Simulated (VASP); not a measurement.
# Which native defect does HfO2 form most easily?, part 11 of 13

Aim: formation energies of the vacancies and antisites of HfO2, in the two limits of its composition. The start is a cell from a database of measured crystal structures.

VASP 6.6.1, plane waves and PAW; the level of theory is named at each step.

So far. Step 12 (Going on with the relaxation, 35 atoms, charge 0 …): The 4 first neighbours (Hf) lie 2.19 Å from the site in the perfect crystal and 2.16 Å on average after the relaxation (-1.7 %, spread from 2.08 to 2.24 Å).

## (14) Going on with the relaxation, 35 atoms, charge 1, defect O vacancy

Level of this step: PBE, spin-polarised, with small moments to start from; plane waves and PAW (Hf, O) (VASP).

This cell carries charge +1, set by NELECT and balanced by a uniform background.

Input file INCAR:

```
SYSTEM = Hf12O23
PREC = Normal
ENCUT = 400
EDIFF = 1E-05
NELM = 120
ISMEAR = 0
SIGMA = 0.05
LREAL = Auto
ALGO = Fast
GGA = PE
NELECT = 185
ISPIN = 2
MAGMOM = 0 0 0 0 0.6 0 0 0.6 0 0.6 0.6 0 0 0 0 0 0 0 0 0 0 0 0 0 0 0 0 0 0 0 0 0 0 0 0
LMAXMIX = 4
LORBIT = 11
LWAVE = True
LCHARG = .FALSE.
KPAR = 4
NCORE = 2
IBRION = 2
NSW = 50
ISIF = 2
EDIFFG = -0.03
POTIM = 0.25
MAXMIX = 40
ISYM = 0
```

Input file POSCAR:

```
Hf12O23
1.0
    0.0000000000      5.0647615618      5.0647615618
    5.0647615618      0.0000000000      5.0647615618
    7.5971423427      7.5971423427      0.0000000000
Hf O
12 23
Direct
    0.0041575106      0.0047659304      0.0026592897
    0.0063528217      0.0056501581      0.3238387206
    0.9984744613      0.9984225503      0.6690877615
    0.0015946624      0.5020173887      0.0004803611
    0.9908327216      0.4995133430      0.3361611993
    0.0034523411      0.4995629008      0.6645875352
    0.5013991958      0.0013991945      0.0010169716
    0.4995406405      0.9905320802      0.3361719730
    0.4989367712      0.0040780242      0.6643382017
    0.5067003467      0.5073847059      0.9898959480
    0.5002895400      0.5002337784      0.3348069596
    0.5004173292      0.5010513796      0.6663452287
    0.3897961745      0.3888406500      0.5826984411
    0.3926572339      0.3922991524      0.8967957954
    0.3563254793      0.8611005843      0.2598532230
    0.3682081040      0.8480756220      0.5953225454
    0.3513547825      0.8715256621      0.9251395637
    0.8617200857      0.3563539385      0.2601230299
    0.8480960136      0.3686595365      0.5953204393
    0.8703788469      0.3519720248      0.9249095658
    0.8885002535      0.8887994982      0.2417531734
    0.8959967252      0.8961143697      0.5557581685
    0.8868166985      0.8869854854      0.9248191759
    0.1445020231      0.1454854927      0.0725289184
    0.1504853078      0.1507908694      0.4071498423
    0.1401219170      0.1400636093      0.7291769299
    0.1398368033      0.5780116161      0.1018194184
    0.1370836980      0.5776633618      0.4202705349
    0.0817913727      0.6312869280      0.7628889698
    0.5766897656      0.1407174446      0.1021981249
    0.5783424407      0.1364425052      0.4201666714
    0.6312529997      0.0817454756      0.7628526795
    0.6326094558      0.6330772563      0.0759537807
    0.6388314154      0.6384337843      0.3997280954
    0.6458169412      0.6465232687      0.7457326930
```

Input file KPOINTS:

```
Automatic mesh
0
Gamma
2 2 2
0 0 0
```

Potentials, in the order of the species: Hf and O (PBE family, release 64).

Started as:

```bash
$ mpirun -np 8 vasp_std
```

The program printed:

```text
[... set-up lines as in an earlier step ...]
 entering main loop
       N       E                     dE             d eps       ncg     rms          rms(c)
DAV:   1     0.950082496554E+03    0.95008E+03   -0.83462E+04  3584   0.125E+03
DAV:   2    -0.345375189621E+03   -0.12955E+04   -0.12678E+04  4584   0.303E+02
DAV:   3    -0.424390568203E+03   -0.79015E+02   -0.78440E+02  4112   0.830E+01
DAV:   4    -0.425902406758E+03   -0.15118E+01   -0.15010E+01  4424   0.114E+01
DAV:   5    -0.425931598445E+03   -0.29192E-01   -0.29085E-01  4264   0.141E+00BRMIX: very serious problems
 the old and the new charge density differ
 old charge density:   186.00000 new  185.00000
BRMIX: very serious problems
 the old and the new charge density differ
 old charge density:   186.00000 new  185.00000
BRMIX: very serious problems
 the old and the new charge density differ
 old charge density:   186.00000 new  185.00000
BRMIX: very serious problems
 the old and the new charge density differ
 old charge density:   186.00000 new  185.00000
    0.864E+01
RMM:   6    -0.360302240479E+03    0.65629E+02   -0.29045E+02  3586   0.433E+01    0.486E+01
RMM:   7    -0.362090060543E+03   -0.17878E+01   -0.58127E+01  3879   0.149E+01    0.146E+01
RMM:   8    -0.361264984015E+03    0.82508E+00   -0.62190E+00  3591   0.706E+00    0.444E+00
RMM:   9    -0.361356821583E+03   -0.91838E-01   -0.14767E+00  3812   0.293E+00    0.117E+00
RMM:  10    -0.361381518689E+03   -0.24697E-01   -0.39966E-01  4058   0.131E+00    0.117E+00
RMM:  11    -0.361382221396E+03   -0.70271E-03   -0.45790E-02  4047   0.447E-01    0.452E-01
RMM:  12    -0.361380494081E+03    0.17273E-02   -0.18737E-02  3599   0.325E-01    0.139E-01
RMM:  13    -0.361381032440E+03   -0.53836E-03   -0.50300E-03  4123   0.150E-01    0.141E-01
RMM:  14    -0.361380806324E+03    0.22612E-03   -0.13949E-03  3600   0.927E-02    0.516E-02
RMM:  15    -0.361380873163E+03   -0.66839E-04   -0.71731E-04  3618   0.600E-02    0.358E-02
RMM:  16    -0.361380853683E+03    0.19481E-04   -0.11713E-04  3551   0.271E-02    0.166E-02
RMM:  17    -0.361380856396E+03   -0.27131E-05   -0.95527E-05  3393   0.237E-02
   1 F= -.36138086E+03 E0= -.36138086E+03  d E =-.361381E+03  mag=     1.0000
 curvature:   0.00 expect dE= 0.000E+00 dE for cont linesearch  0.000E+00
 trial: gam= 0.00000 g(F)=  0.845E-02 g(S)=  0.000E+00 ort = 0.000E+00 (trialstep = 0.100E+01)
 search vector abs. value=  0.845E-02
 bond charge predicted
       N       E                     dE             d eps       ncg     rms          rms(c)
DAV:   1    -0.361385878627E+03   -0.50249E-02   -0.58079E-01  4296   0.262E+00    0.263E-01
RMM:   2    -0.361386662738E+03   -0.78411E-03   -0.14301E-02  3584   0.380E-01    0.128E-01
RMM:   3    -0.361386513758E+03    0.14898E-03   -0.18635E-03  3820   0.114E-01    0.822E-02
RMM:   4    -0.361386455574E+03    0.58185E-04   -0.10167E-03  3597   0.804E-02    0.269E-02
RMM:   5    -0.361386457873E+03   -0.22996E-05   -0.21535E-04  3694   0.312E-02    0.154E-02
RMM:   6    -0.361386460271E+03   -0.23978E-05   -0.42994E-05  2696   0.141E-02
   2 F= -.36138646E+03 E0= -.36138646E+03  d E =-.560388E-02  mag=     1.0000
[... from here on, the cycles between the ionic steps are left out ...]
   3 F= -.36138717E+03 E0= -.36138717E+03  d E =-.631049E-02  mag=     1.0000
   4 F= -.36139088E+03 E0= -.36139088E+03  d E =-.371142E-02  mag=     1.0000
   5 F= -.36139278E+03 E0= -.36139278E+03  d E =-.561106E-02  mag=     1.0000
   6 F= -.36139149E+03 E0= -.36139149E+03  d E =-.432513E-02  mag=     1.0000
   7 F= -.36139316E+03 E0= -.36139316E+03  d E =-.599525E-02  mag=     1.0000
   8 F= -.36139579E+03 E0= -.36139579E+03  d E =-.263251E-02  mag=     1.0001
   9 F= -.36139637E+03 E0= -.36139637E+03  d E =-.320582E-02  mag=     1.0000
  10 F= -.36139556E+03 E0= -.36139556E+03  d E =-.239988E-02  mag=     1.0000
  11 F= -.36139643E+03 E0= -.36139643E+03  d E =-.326447E-02  mag=     1.0000
  12 F= -.36139809E+03 E0= -.36139809E+03  d E =-.166651E-02  mag=     1.0000
  13 F= -.36139808E+03 E0= -.36139808E+03  d E =-.165475E-02  mag=     1.0000
  14 F= -.36139917E+03 E0= -.36139917E+03  d E =-.108677E-02  mag=     1.0000
  15 F= -.36139927E+03 E0= -.36139927E+03  d E =-.118951E-02  mag=     1.0000
  16 F= -.36139991E+03 E0= -.36139991E+03  d E =-.642307E-03  mag=     1.0000
  17 F= -.36139993E+03 E0= -.36139993E+03  d E =-.654609E-03  mag=     1.0000
  18 F= -.36140049E+03 E0= -.36140049E+03  d E =-.566071E-03  mag=     1.0000
  19 F= -.36140050E+03 E0= -.36140050E+03  d E =-.573218E-03  mag=     1.0000
  20 F= -.36140068E+03 E0= -.36140068E+03  d E =-.181192E-03  mag=     1.0000
  21 F= -.36140068E+03 E0= -.36140068E+03  d E =-.186195E-03  mag=     1.0000
 curvature:  -1.14 expect dE=-0.236E-03 dE for cont linesearch -0.119E-05
 trial: gam= 0.88861 g(F)=  0.208E-03 g(S)=  0.000E+00 ort = 0.197E-04 (trialstep = 0.121E+01)
 search vector abs. value=  0.533E-03
 bond charge predicted
       N       E                     dE             d eps       ncg     rms          rms(c)
DAV:   1    -0.361400680488E+03    0.17559E-05   -0.81095E-02  3744   0.100E+00    0.694E-02
RMM:   2    -0.361400816357E+03   -0.13587E-03   -0.15908E-03  3584   0.131E-01    0.225E-02
RMM:   3    -0.361400829114E+03   -0.12757E-04   -0.22293E-04  3993   0.370E-02    0.126E-02
RMM:   4    -0.361400829481E+03   -0.36649E-06   -0.25082E-05  2255   0.128E-02
  22 F= -.36140083E+03 E0= -.36140083E+03  d E =-.144591E-03  mag=     1.0000
 trial-energy change:   -0.000145  1 .order   -0.000163   -0.000272   -0.000055
 step:   1.5091(harm=  1.5091)  dis= 0.00118  next Energy=  -361.400855 (dE=-0.170E-03)
 reached required accuracy - stopping structural energy minimisation
 writing wavefunctions
```

Wall time 15 min (8 MPI ranks of Intel Xeon Platinum 8488C (Sapphire Rapids), shared host); peak memory 2.9 GiB.

Parts of OUTCAR (step 14):

```text
NELECT = 185

 ion  position               nearest neighbor table
   1  0.004  0.005  0.003-  17 2.03  20 2.03  23 2.06  21 2.10  24 2.26  26 2.40  27 2.50  30 2.50
                             2 3.46   7 3.54   4 3.54  10 3.58  10 3.58   6 3.59   9 3.59   8 3.60
   2  0.006  0.006  0.324-  22 2.04  15 2.05  18 2.06  21 2.09  24 2.21  25 2.42  28 2.50  31 2.50
                             1 3.46   7 3.51   4 3.52   8 3.55   5 3.55  11 3.58  11 3.58   5 3.62
   3  0.998  0.998  0.669-  29 2.16  32 2.16  16 2.17  19 2.17  26 2.19  22 2.21  23 2.25  25 2.31
                             4 3.56   7 3.56  12 3.58   9 3.58   6 3.58   8 3.58   5 3.58   6 3.58
   4  0.002  0.502  0.000-  24 2.09  29 2.10  33 2.16  27 2.16  23 2.26  18 2.28  14 2.29  20 2.31
                             2 3.52   1 3.54   3 3.56   5 3.56   7 3.58  10 3.58  12 3.58   7 3.58
   5  0.991  0.500  0.336-  25 2.06  34 2.06  28 2.07  27 2.07  18 2.26  19 2.28  21 2.28   8 3.52
                            11 3.52  12 3.53   2 3.55   4 3.56   6 3.57   3 3.58   1 3.60   2 3.62
   6  0.003  0.500  0.665-  35 2.10  29 2.11  26 2.11  28 2.16  13 2.26  20 2.29  19 2.29  22 2.33
                            10 3.53   9 3.55  11 3.55  12 3.57   5 3.57   3 3.58   3 3.58  12 3.59
   7  0.501  0.001  0.001-  24 2.09  32 2.10  33 2.16  30 2.16  23 2.26  15 2.28  14 2.29  17 2.31
                             2 3.51   1 3.54   8 3.56   3 3.56   4 3.58  10 3.58   4 3.58  10 3.58
   8  0.500  0.991  0.336-  25 2.06  34 2.07  31 2.07  30 2.07  15 2.27  16 2.28  21 2.28  11 3.52
                             5 3.52  12 3.53   2 3.55   7 3.56   9 3.57   3 3.58   1 3.60   2 3.62
   9  0.499  0.004  0.664-  35 2.10  26 2.10  32 2.11  31 2.16  13 2.26  16 2.29  17 2.29  22 2.33
                            10 3.53  11 3.55   6 3.55   8 3.57  12 3.58   3 3.58   3 3.58  12 3.59
  10  0.507  0.507  0.990-  20 2.14  17 2.14  35 2.15  14 2.16  30 2.17  27 2.17  33 2.23  12 3.52
                             6 3.53   9 3.53   7 3.58   4 3.58   1 3.58   4 3.58   1 3.58   7 3.58
  11  0.500  0.500  0.335-  15 2.12  18 2.12  28 2.14  31 2.15  13 2.18  34 2.19  33 2.27   8 3.52
                             5 3.52   9 3.55   6 3.55  12 3.57   2 3.58   2 3.58   7 3.59   4 3.59
  12  0.500  0.501  0.666-  14 2.02  16 2.03  19 2.04  13 2.04  34 2.34  35 2.40  29 2.45  32 2.45
                            10 3.52   8 3.53   5 3.53  11 3.57   6 3.57   9 3.58   3 3.58   4 3.58
  13  0.390  0.389  0.583-  12 2.04  11 2.18   9 2.26   6 2.26
[...]
34  0.639  0.638  0.400-   5 2.06   8 2.07  11 2.19  12 2.34
  35  0.646  0.647  0.746-   9 2.10   6 2.10  10 2.15  12 2.40

 E-fermi :   7.2385

 spin component 1
 k-point     1 :       0.0000    0.0000    0.0000
  band No.  band energies     occupation
    ...
     89       3.4554      1.00000
     90       3.5514      1.00000
     91       3.5750      1.00000
     92       3.7281      1.00000
     93       6.7168      1.00000
     94       8.2449      0.00000
     95       8.3352      0.00000
     96       8.5404      0.00000
     97       8.6310      0.00000
     98       8.7055      0.00000
    ...

 k-point     2 :       0.5000    0.0000    0.0000
  band No.  band energies     occupation
    ...
     89       3.3833      1.00000
     90       3.4364      1.00000
     91       3.5864      1.00000
     92       3.6690      1.00000
     93       6.9424      1.00000
     94       8.4731      0.00000
     95       8.6206      0.00000
     96       8.6941      0.00000
     97       8.7897      0.00000
     98       8.8166      0.00000
    ...

  Total      -20.0057377    -20.0130523    -10.0965549     -3.7112123      0.3257967      0.3056993
  in kB      -82.2369292    -82.2669969    -41.5035767    -15.2555583      1.3392418      1.2566280
  external PRESSURE =     -68.6691676 kB  Pullay stress =       0.0000000 kB

 POSITION                                       TOTAL-FORCE (eV/Angst)
 -----------------------------------------------------------------------------------
      0.02832      0.02854      0.04150         0.007280     -0.015949     -0.000397
      2.49283      2.49230      0.05915         0.012948      0.006682      0.020454
     10.13615     10.13600     10.12589        -0.000381     -0.015061     -0.002160
      2.54318      0.00688      2.54277        -0.013072     -0.002341      0.011133
      5.09239      7.56736      7.55137        -0.006641      0.000065     -0.014698
      7.57651      5.06612      2.54594         0.018117      0.008163     -0.009399
      0.00825      2.54245      2.54328        -0.014508      0.000436      0.013983
      7.56881      5.09178      7.55172         0.003400     -0.006371     -0.012360
      5.06662      7.57629      2.54520         0.007974      0.008830      0.004574
     10.08992     10.08956      5.12549        -0.012826     -0.007242      0.003277
      5.08344      5.08210      5.06529        -0.004679      0.007022      0.014240
      7.60190      7.60152      5.06189        -0.003164     -0.000331     -0.006749
      6.39269      6.39016      3.94614        -0.007952     -0.004700      0.006764
      8.81242      8.81253      3.96896        -0.001774     -0.006251      0.001675
      6.34351      3.78607      6.16370        -0.002666     -0.000365     -0.011708
      8.82271      6.37717      6.15477         0.003706     -0.002245      0.000178
     11.43096      8.81401      6.18460         0.004469     -0.000428     -0.005573
      3.78742      6.34304      6.16298        -0.000838     -0.000787     -0.011246
      6.37823      8.82212      6.15537        -0.004174      0.007047      0.001126
      8.81393     11.42972      6.18459        -0.005619      0.008013     -0.010208
      6.33755      6.33628      9.00815        -0.005127     -0.003221      0.005669
      8.77654      8.77610      9.09250        -0.001979      0.000763      0.006044
     11.49475     11.49228      8.99266         0.003441      0.007635      0.010453
      1.28088      1.27956      1.46136        -0.003904     -0.001935     -0.004331
[...]
-----------------------------------------------------------------------------------
    total drift:                               -0.148133     -0.130378     -0.129319

  FREE ENERGIE OF THE ION-ELECTRON SYSTEM (eV)
  ---------------------------------------------------
  free  energy   TOTEN  =      -361.4008294806 eV

  energy  without entropy=     -361.4008294806  energy(sigma->0) =     -361.40082948

 magnetization (x)
# of ion       s       p       d       tot
------------------------------------------
    1        0.000   0.000   0.003   0.003
    2        0.000   0.000   0.002   0.002
    3        0.001   0.000   0.002   0.004
    4        0.003   0.002   0.012   0.016
    5        0.002   0.008   0.045   0.054
    6        0.002   0.001   0.009   0.013
    7        0.003   0.002   0.012   0.016
    8        0.002   0.008   0.045   0.054
    9        0.002   0.001   0.009   0.013
   10        0.010   0.018   0.116   0.143
   11        0.014   0.022   0.140   0.176
   12        0.000   0.000   0.002   0.003
   13       -0.000  -0.000   0.000  -0.000
   14        0.000  -0.000   0.000  -0.000
   15       -0.000  -0.000   0.000  -0.000
   16        0.000   0.000   0.000   0.000
   17        0.000   0.001   0.000   0.001
   18       -0.000  -0.000   0.000  -0.000
   19        0.000   0.000   0.000   0.000
   20        0.000   0.001   0.000   0.001
   21        0.000   0.002   0.000   0.002
   22        0.000   0.001   0.000   0.002
   23        0.000   0.002   0.000   0.002
[...]
--------------------------------------------------
tot          0.056   0.172   0.397   0.625

[... 6 parts as in an earlier step ...]

[... 13 further parts left out ...]
```

The steps of the relaxation:

```tsv
step	energy less that of the first step (eV)	largest force (eV/Å)
1	0.0000	0.2543
2	-0.0056	0.1037
3	-0.0063	0.1731
4	-0.0100	0.0822
5	-0.0119	0.0731
6	-0.0106	0.2766
7	-0.0123	0.0853
8	-0.0149	0.0622
9	-0.0155	0.0940
10	-0.0147	0.1990
11	-0.0156	0.1231
12	-0.0172	0.0700
13	-0.0172	0.0828
14	-0.0183	0.0408
15	-0.0184	0.0461
16	-0.0191	0.0474
17	-0.0191	0.0495
18	-0.0196	0.0368
19	-0.0196	0.0360
20	-0.0198	0.0393
21	-0.0198	0.0334
22	-0.0200	0.0251
```

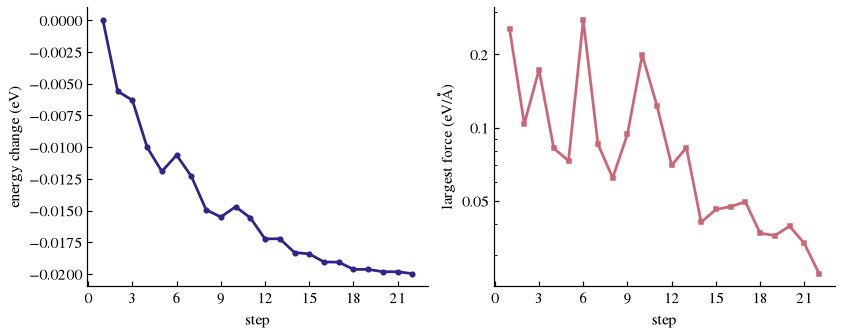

Energy and largest force along the relaxation.

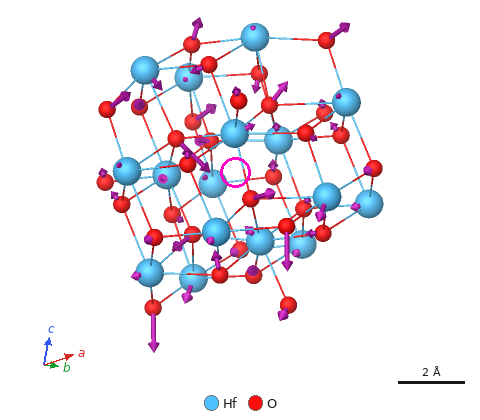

Displacements in the relaxation near the centre, exaggerated; the longest in the cell stands for 0.04 Å. A ring marks the centre wherever it is empty.

The atoms that moved most (Å):

```tsv
atom	dx	dy	dz	length
O25	-0.009	-0.009	0.034	0.036
O23	-0.024	-0.025	0.009	0.036
O32	0.025	-0.024	0.004	0.035
O29	-0.022	0.023	0.003	0.032
O30	-0.024	0.017	0.002	0.030
O22	0.016	0.016	0.016	0.027
O28	0.024	-0.009	0.002	0.026
O26	0.017	0.017	0.002	0.024
```

The relaxed structure:

```xyz
35
Lattice="0.0000 5.0648 5.0648 5.0648 0.0000 5.0648 7.5971 7.5971 0.0000" Properties=species:S:1:pos:R:3 pbc="T T T"
Hf    0.0283    0.0285    0.0415
Hf    2.4928    2.4923    0.0591
Hf   10.1362   10.1360   10.1259
Hf    2.5432    0.0069    2.5428
Hf    5.0924    7.5674    7.5514
Hf    7.5765    5.0661    2.5459
Hf    0.0083    2.5425    2.5433
Hf    7.5688    5.0918    7.5517
Hf    5.0666    7.5763    2.5452
Hf   10.0899   10.0896    5.1255
Hf    5.0834    5.0821    5.0653
Hf    7.6019    7.6015    5.0619
O     6.3927    6.3902    3.9461
O     8.8124    8.8125    3.9690
O     6.3435    3.7861    6.1637
O     8.8227    6.3772    6.1548
O    11.4310    8.8140    6.1846
O     3.7874    6.3430    6.1630
O     6.3782    8.8221    6.1554
O     8.8139   11.4297    6.1846
O     6.3376    6.3363    9.0081
O     8.7765    8.7761    9.0925
O    11.4948   11.4923    8.9927
O     1.2809    1.2796    1.4614
O     3.8474    3.8464    1.5597
O     6.2659    6.2659    1.4211
O     3.7152    1.4627    3.6358
O     6.1428    3.8785    3.6215
O     8.9709    6.2335    3.6145
O     1.4649    3.7141    3.6359
O     3.8802    6.1421    3.6210
O     6.2343    8.9688    3.6151
O     3.7870    3.7870    6.4109
O     6.2780    6.2769    6.4665
O     8.9279    8.9271    6.5404
```

This step gave:

| Property | Result |
| --- | --- |
| electronic cycles | 114 |
| electrons | 185 |
| free energy (TOTEN) | -361.4008 eV |
| Fermi energy | 7.239 eV |
| moment of the cell, from the last line of the log | 1 μB |

Spin moment in the PAW sphere by element, in μB:

```tsv
element	atoms	mean	spread (r.m.s.)	least	largest
Hf	12	0.041	0.056	0.002	0.176
O	23	0.006	0.008	0.000	0.027
```

The atoms nearest the centre:

```tsv
atom	distance (Å)	spin moment in the PAW sphere (μB)
Hf11	2.21	0.176
O25	2.24	0.008
Hf8	2.25	0.054
Hf5	2.25	0.054
Hf10	2.27	0.143
O30	2.34	0.016
O27	2.34	0.016
O31	2.35	0.015
O28	2.35	0.015
O33	2.61	0.027
O18	3.47	0.000
O15	3.47	0.000
O17	3.52	0.001
O20	3.52	0.001
```

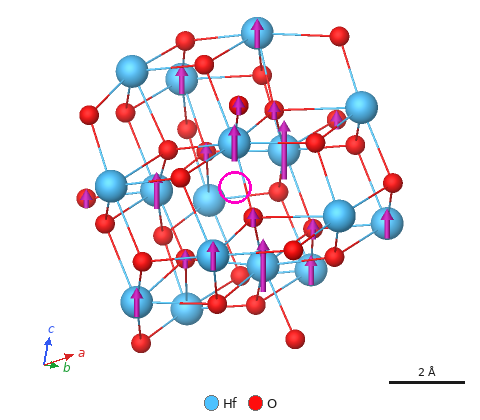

Spin moment in the PAW sphere as arrows, the longest 0.176 μB. Up and down stand for the sign. Atoms within 5 Å of the centre. A ring marks the centre wherever it is empty. Arrows give size and sign along the axis of quantisation, drawn up and down the page. Each arrow also spans its atom, so small moments look longer than they are.

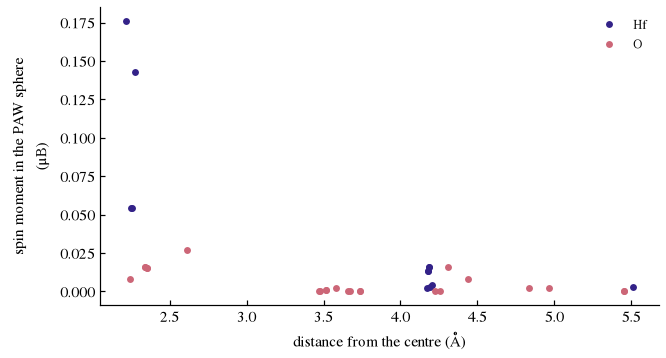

Spin moment in the PAW sphere against distance from the centre.

The run ended after 22 ionic steps, 0.020 eV below its first step, once the forces on the free atoms met EDIFFG = -0.03.

The 4 first neighbours (Hf) lie 2.19 Å from the site in the perfect crystal and 2.25 Å on average after the relaxation (+2.5 %).

(Part 11 of 13 ends here.)

[Lines on the potential files, build, host, timing and source positions are cut from VASP's logs without a mark.]

[Logs are printed without paths, hosts, clocks, repeated set-up lines and the standing remarks that a program may print on its own settings, such as how far it seeks lower states.]

[Hosts, paths, dates, database ids (printed as entryN), source tags and the programs' standing remarks are cut or masked in the printed files.]

[Runs that stopped without an error message from VASP are left out.]

[In band tables of VASP the shares of atoms and orbitals are scaled to a sum of 1 inside the atoms' spheres.]
